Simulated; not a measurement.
**Single-point calculation of RbH**

- system: RbH (Fm-3m, 2 atoms in the cell)
- method: DFT PBE, scalar-relativistic, plane waves, PAW, no spin polarisation

The structure derives from an entry of the Crystallography Open Database. It belongs to a series of runs on one base structure; here: volume 27.667 Å³/atom.

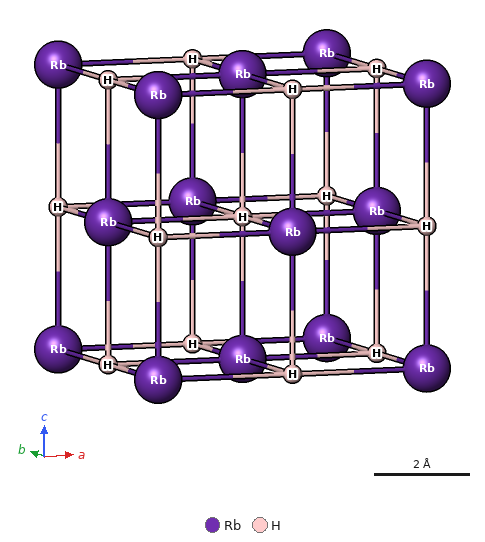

The structure (ball-and-stick view of the cell 4 times as large as that of the calculation, set on its symmetry axes, seen slightly off an axis). Near neighbours in the crystal (not all of them lie inside the picture): Rb has 6 H at 3.02 Å; H has 6 Rb at 3.02 Å.

## Summary

```tsv
quantity	value
outcome	converged
space group (tolerance 0.01 Å)	Fm-3m (225)
electrons treated	10
free energy	−3283.5420 eV
Fermi energy	3.561 eV
gap on the k-point mesh	2.92 eV
pressure	0.01 GPa
largest force (length of the vector)	under 0.001 eV/Å
hardware	8 threads of Arm Neoverse V1, 24 GiB of memory available, shared host
peak memory	0.32 GiB
```

## Input
```yaml
crystal:
  lattice:
    - [0.0, 3.0244848791, 3.0244848791]
    - [3.0244848791, 0.0, 3.0244848791]
    - [3.0244848791, 3.0244848791, 0.0]
  atoms:
    - { symbol: Rb, position: [0.0, 0.0, 0.0] }
    - { symbol: H, position: [0.5, 0.5, 0.5] }
basis:
  ecutwfc: 420
  ecutrho_ratio: 4
kpoints:
  mp_grid: { grid: [10, 10, 10] }
hamiltonian:
  xc: pbe
scf:
  occupations: { method: gaussian, width: 0.05 }
output:
  forces: true
  stress: true
  eigenvalues: true
```

Command:
```bash
dft run input.yaml --threads 8 --pin off --max-ram 15360MiB --backend cpu --events-out ev --progress --plain --runs-dir out
```

## Log
```
Engine: dft, aarch64-unknown-linux-gnu
Pseudopotentials: kind: paw
Pseudopotential: Rb, paw, valence charge 9, recommended cutoff 420 eV (normal), Rb.paw
Pseudopotential: H, paw, valence charge 1, recommended cutoff 420 eV (normal), H.paw
Functional definition: PBE
  parameter kappa = 0.804
  parameter beta = 0.06672455060314922
  exchange = pbe_x(kappa = kappa, mu = beta*pi^2/3)
  correlation = pbe_c(beta = beta)
Crystal: 2 atoms, lattice volume = 55.333 Å³
Basis set: ecut = 420 eV, 1067 PW (Γ), exchange–correlation on 60×60×60 points (8 copies of the dense FFT grid, shifted against one another)
Bands: 9, of which v1, the nominal top of the filled ones, is band 5 counted from 1 (4 counted from 0)
Symmetry: 48 space group operations
Space group: Fm-3m (ITA 225), of the structure as read, at distance tolerance 3.8e-5 Å
k-points: 47 of 1000
Non-local potential: Rb, projectors of the file, l = 0: 3, l = 1: 2, l = 2: 2
Non-local potential: H, projectors of the file, l = 0: 2, l = 1: 1
PAW form: soft (Blöchl's): semilocal exchange-correlation on the pseudo side does not see the compensation charge
PAW one-centre angular grid: Rb, 110 points (default); XC on 64 Gauss nodes
PAW one-centre angular grid: H, 110 points (default); XC on 64 Gauss nodes
Initial density: superposition of atomic densities (neutral atoms: chi_scale 0, normalization atom), corrected by the library's trained network
Initial wavefunctions: pseudopotential atomic-orbital guess
Functional: x = pbe(κ = 0.804, μ = 0.2195149727645171), c = pbe(β = 0.06672455060314922)
SCF iter   1: F=—  HF=-3283.541618 eV  |F-HF|=—  |Δ(HF+E_count)|=         —  Δρ=2.60e-4  dr2=4.11e-5  ethr=1.77e-3  ⟨swp⟩=7.3  Hψ=3599  notcnv=0
preconditioner: auto → none  [insulator: Δε(μ)=2.925 eV  Ē_g=14.049 eV  σ=0.050 eV  W_gap=1.00  n_scr=8 (ndim 8)  ℏωp=14.1 eV  f_vac=0.027  D(μ)=0.00/eV (n_scr^D=0)  ε∞_Penn≈2.0]
SCF iter   2: F=—  HF=-3283.541969 eV  |F-HF|=—  |Δ(HF+E_count)|=   3.51e-4  Δρ=8.28e-5  dr2=1.15e-6  ethr=4.11e-7  ⟨swp⟩=3.2  Hψ=1220  notcnv=0
SCF iter   3: F=—  HF=-3283.541995 eV  |F-HF|=—  |Δ(HF+E_count)|=   2.69e-5  Δρ=4.27e-5  dr2=3.19e-7  ethr=1.15e-8  ⟨swp⟩=2.1  Hψ=616  notcnv=0
iter 4 did not close the SCF: its close was put off for the readings that it lacked (scf_convergence_deferred on its scf_iter line)
SCF iter   4: F=-3283.542005 eV  HF=-3283.542005 eV  |F-HF|=5.49e-9  |Δ(HF+E_count)|=   9.30e-6  Δρ=2.19e-6  dr2=1.45e-9  ethr=3.19e-9  ⟨swp⟩=2.0  Hψ=618  notcnv=0
iter 5 did not close the SCF: its close was put off for the readings that it lacked (scf_convergence_deferred on its scf_iter line)
SCF iter   5: F=-3283.542005 eV  HF=-3283.542005 eV  |F-HF|=2.72e-10  |Δ(HF+E_count)|=   5.64e-9  Δρ=4.75e-7  dr2=5.07e-11  ethr=1.45e-11  ⟨swp⟩=2.1  Hψ=619  notcnv=0
SCF iter   6: F=-3283.542005 eV  HF=-3283.542005 eV  |F-HF|=2.27e-12  |Δ(HF+E_count)|=  3.11e-10  Δρ=5.44e-8  dr2=1.57e-12  ethr=1.00e-12  ⟨swp⟩=2.3  Hψ=1656  notcnv=0
SCF 1 converged in 6 iterations: F = -3283.542005 eV  dr2 = 1.57e-12
  greatest PAW one-centre occupation: 0.973 electrons in one spin orbital (limit 2), on the Rb atom at site 0 (counted from 0), in its partial waves of l = 0
```

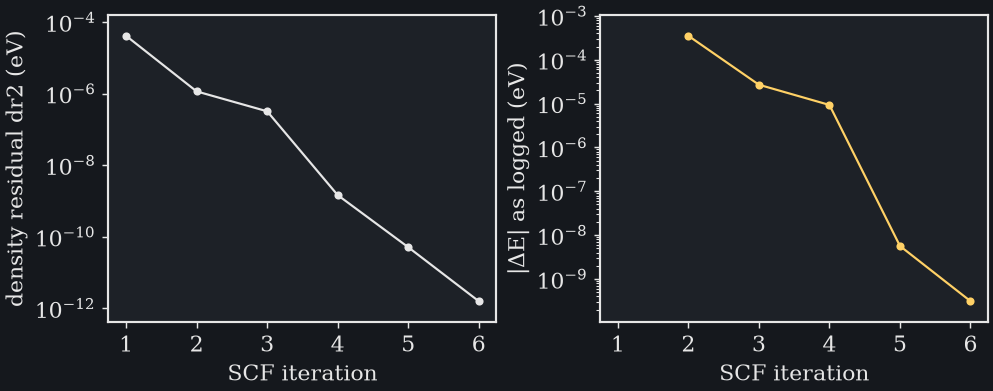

Convergence of the self-consistent field: density residual dr2 and size of the energy change against the SCF iteration. The residual falls at every step.

```
SCF converged after 6 iterations
Free energy (F): -3283.542005 eV
Harris-Foulkes:  -3283.542005 eV  (|F-HF|=2.27e-12)
Internal energy: -3283.542005 eV  (E = F + TS)
E sigma→0 (E₀):  -3283.542005 eV
Fermi energy:    3.561069 eV
--- Per-component energies (eV) ---
  E_band       = -93.727406
  E_kinetic    = 205.545958
  E_local      = -581.658535  (includes V_loc(G=0)·N_el)
  E_nonlocal   = 174.490943
  E_hartree    = 146.993214
  E_xc         = -139.673755
  E_vxc        = -148.619117  (∫ρ·V_xc dr)
  E_paw        = -2618.404542  (= ΣΔE_a)
  E_vpaw       = -37.472011  (= ΣTr[D̂ρ^β])
  E_aug_tail   = -0.001088  (compensation charges beyond the density's cutoff)
  E_ewald      = -470.834199
  E_smearing   = -0.000000  (= −TS)
  E_closure    = -0.000000  (closes the sum)
  Σ components = -3283.542005   (vs F -3283.542005, Δ=0.00e0)
--- Forces (eV/Å), atoms counted from 1 ---
  atom   1  Rb    -0.00000000     0.00000000    -0.00000000
  atom   2  H      0.00000000    -0.00000000     0.00000000
  max |Σ_I F_I| component: 1.01e-30 eV/Å
--- Stress (GPa, compression-positive) ---
        0.009870      -0.000000      -0.000000
        0.000000       0.009870      -0.000000
        0.000000      -0.000000       0.009870
  P = ⅓ Tr σ = 0.0099 GPa (0.099 kbar)
--- Band table (eV; the first three rows and the last of 47) ---
  k-point 0: bands = ["-24.0486", "-7.9484", "-7.9484", "-7.9484", "0.2819", "8.7907", "8.9499", "8.9499", "8.9499"]
  k-point 1: bands = ["-24.0452", "-7.9984", "-7.9536", "-7.9536", "0.4227", "8.3161", "8.8696", "9.0196", "9.0196"]
  k-point 2: bands = ["-24.0360", "-8.1250", "-7.9672", "-7.9672", "0.8081", "7.2438", "8.9465", "9.0248", "9.0248"]
  k-point 46: bands = ["-24.0001", "-8.2762", "-8.1964", "-8.1223", "1.6833", "6.9250", "7.1796", "8.4347", "11.7749"]
```

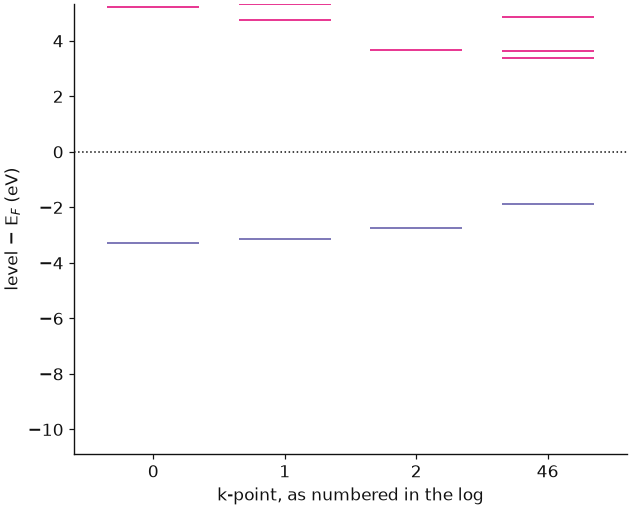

Kohn–Sham levels near the Fermi level (dotted) at the few k-points that the log prints; levels within 0.02 eV of each other stand side by side. Among these points the highest filled and lowest empty levels are 5.24 eV apart; the gap on the full mesh, 2.92 eV, has an edge at a point that isn't printed.

The PBE single point behind this (2 atoms in its input) took 0.39 s of wall time on 8 threads of Arm Neoverse V1. The machine was shared, and the program was a development build.
